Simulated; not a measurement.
**CH$_{2}$FGaO (charge +3): single-point calculation**

The run: single-point calculation of CH$_{2}$FGaO, charge +3, multiplicity 2. Method and program: UKS PBE0-DH/cc-pVDZ.

Some settings of this run were made unusual or wrong on purpose. The geometry comes from this level: PBE0-D4/def2-TZVP.

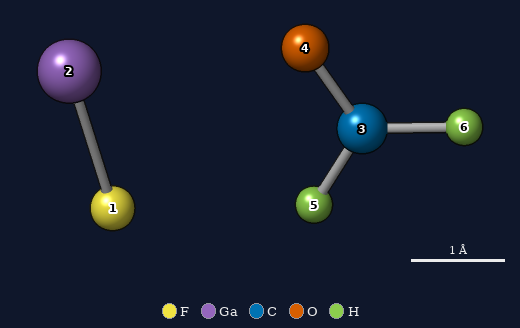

*The structure as given in the input (ball-and-stick view, seen at a tilt; atoms are numbered from 1 in the order of the input). Sticks mark near contacts.*

Bond lengths as drawn: C–H 1.10 Å, C–O 1.21 Å and F–Ga 1.82 Å.

## Input file
```yaml
crystal:
  periodic: [false, false, false]
  atoms:
    - {symbol: F, position_ang: [0.185902, -1.883891, 0.584214]}
    - {symbol: Ga, position_ang: [-1.563345, -1.720217, 0.104123]}
    - {symbol: C, position_ang: [0.375193, 0.886449, -0.179046]}
    - {symbol: O, position_ang: [-0.789814, 0.674977, -0.404966]}
    - {symbol: H, position_ang: [1.028903, 0.092126, 0.214536]}
    - {symbol: H, position_ang: [0.805160, 1.886455, -0.364960]}
basis:
  gaussian: {orbitals: cc-pVDZ, final_grid: {core_spheres: 8, valence_spheres: 7, degree: 23}}
total_charge: 3
magnetization: {spin_polarized: true, initial_magnetization: 1}
hamiltonian: {xc: {name: PBE0-DH}}
```

Machine: 2 threads of Arm Neoverse V2, 23 GiB of memory available, shared host.

Run as:
```bash
dft run in.yaml --threads 2 --pin off --events-out ev --progress --plain --max-ram 4352MiB
```

## The program's output
```
Functional definition: PBE0-DH
  name "PBE0-DH"
  cite "Brémond & Adamo, J. Chem. Phys. 135, 024106 (2011) doi:10.1063/1.3604569"
  cite "Perdew, Burke & Ernzerhof, Phys. Rev. Lett. 77, 3865 (1996) doi:10.1103/PhysRevLett.77.3865"
  parameter a = 1/2
  parameter c = 1/8
  exchange = (1 - a)*pbe_x + a*exact_x
  correlation = (1 - c)*pbe_c + c*(mp2_os + mp2_ss)
801 factors; integrals over basis functions are off by at most 1.0e-3 eV
mean field evaluation 1: about -58110.9620 eV, gradient 9.3e1 eV
mean field evaluation 2: about -58111.1141 eV, gradient 9.3e1 eV
mean field evaluation 4: about -58135.1222 eV, gradient 4.3e1 eV
mean field evaluation 8: about -58143.4502 eV, gradient 8.7e-1 eV
mean field evaluation 16: about -58143.5260 eV, gradient 1.4e-1 eV
mean field evaluation 32: about -58143.5318 eV, gradient 1.0e-4 eV
mean field evaluation 64: about -58143.2456 eV, gradient 2.4e0 eV
mean field evaluation 96: about -58138.9008 eV, gradient 2.0e1 eV
mean field -58143.53175216 eV, -2136.7353807905 hartree, gradient 4.6e-6 eV, S^2 0.831963; 8 other end points of the search recorded, 0 dependent functions left out
12 core orbitals not correlated: weight in the atoms' cores, before any rotation towards them, 1.000 or more for the frozen orbitals, at most 0.000 for the correlated occupied ones
reference -58143.53177118 eV, -2136.7353814894 hartree; 15, 14 occupied and 52, 53 virtual orbitals, 801 factors
second order -18.06400722 eV of doubles, -0.00000000 eV of singles
Total energy: -58145.78977208 eV, -2136.8183614921 hartree
```

## Outcome

- outcome: converged
- total energy: −58145.7898 eV
- mean-field energy: −58143.5318 eV
- ⟨S²⟩: 0.832
- SCF solution under orbital rotations: stable
- wall time: 7.5 s (CPU time 14 s)
- peak memory: 0.27 GiB

The input was spoiled on purpose: charge. The run converged all the same; its numbers are those of the faulty input and shouldn't be used. ⟨S²⟩ is 0.83 against 0.75 for a pure state: the solution is spin-contaminated.
